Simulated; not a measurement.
# Phonons of TaC

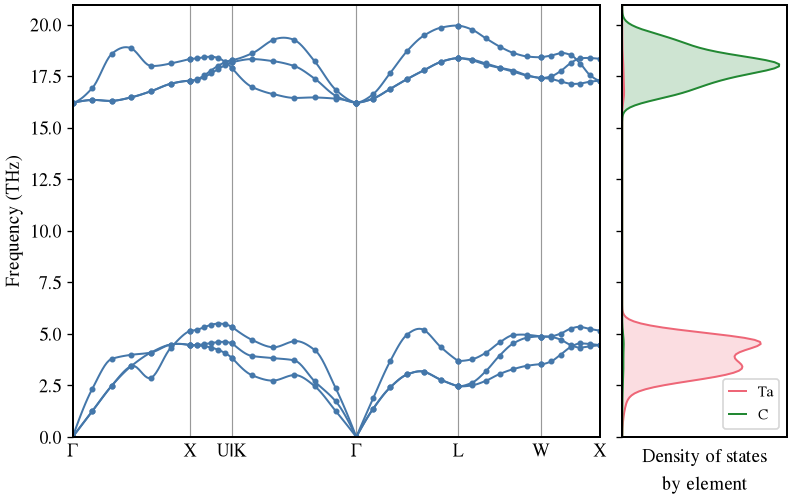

TaC (space group Fm3̄m, No. 225), a = 4.476 Å. The plot shows phonons computed with PBE by density-functional perturbation theory on 6 × 6 × 6 wavevectors (a plane-wave cutoff of 420 eV and 24 × 24 × 24 k-points), at the computed lattice constants. The density of states is smoothed a little. Dots mark the points of the path between which the lines are smooth curves.

Six branches are drawn, three for each of the two atoms of the primitive cell. On the lines shown the spectrum ends at 19.95 THz, at L. Between 5.50 and 16.20 THz there are no modes; this gap parts the acoustic from the optical branches. Ta has most of the kinetic energy under the gap (nearly 100 %), C over it (nearly 100 %). Half of the modes lie below 5.49 THz. The zero-point energy comes to 68 meV per atom.

Run time: 3.2 min on 1 × NVIDIA GB200 (shared by up to 2 runs) with 16 threads of Arm Neoverse V2, shared host (DFPT phonons and electron-phonon coupling, PBE, TaC, 2 atoms, k-mesh 24×24×24, cutoff 420 eV, q-mesh 6×6×6, dense mesh 40×40×40).
